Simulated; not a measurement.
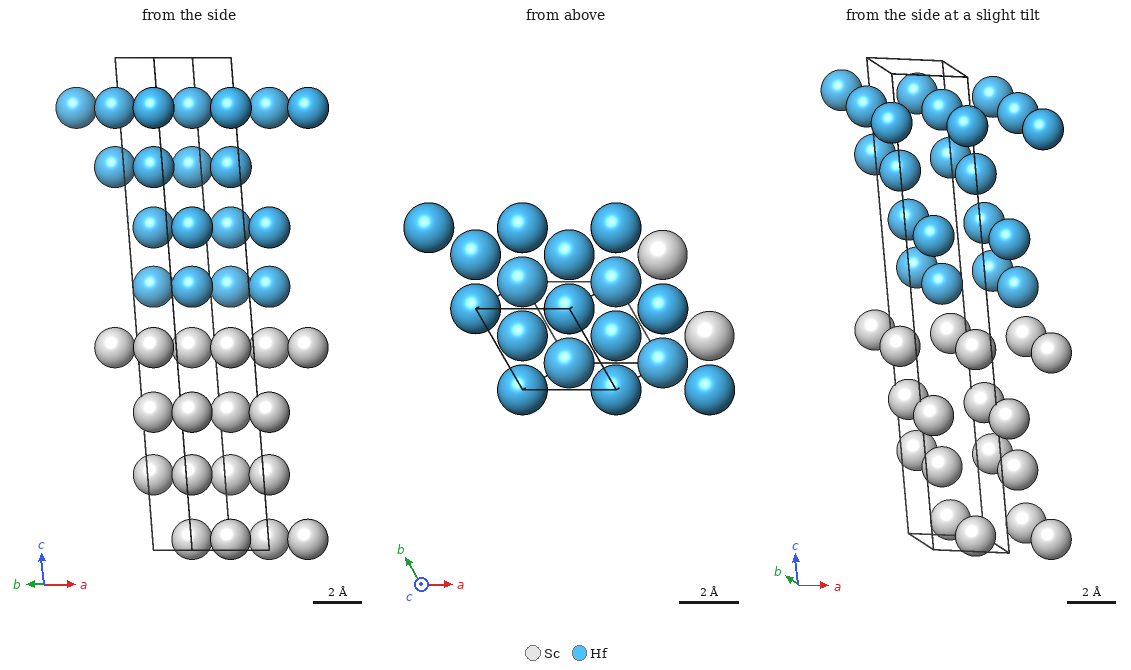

A spheres-only picture of a periodic stack of two materials, seen from the side, from above and from the side at a slight tilt; the box is the simulation cell in a reduced setting, and 2×2 cells are drawn in the plane (a layer on the cell's face shows at both ends).

Which materials form the stack, and in what orientation?

Answer. Sc (1 1 1) (Fm-3m, 4 atoms) and Hf (1 1 1) (Fm-3m, 4 atoms).

Give the in-plane cell and the period of the stack.

Answer. The in-plane vectors are 3.22 and 3.22 Å long, those of Sc, to which Hf is strained; the stack repeats after 20.5 Å.

The atoms and the stacking vector were relaxed with DFT PBEsol, scalar-relativistic, plane waves, PAW, the in-plane cell held. The two parents, named as they started, are listed structures, not always the stable forms, and thin layers can change their stacking on relaxation.

The PBEsol cell relaxation behind this (8 atoms in its input) took 7.1 min (wall time) on one thread (processor not recorded). The program was a development build.
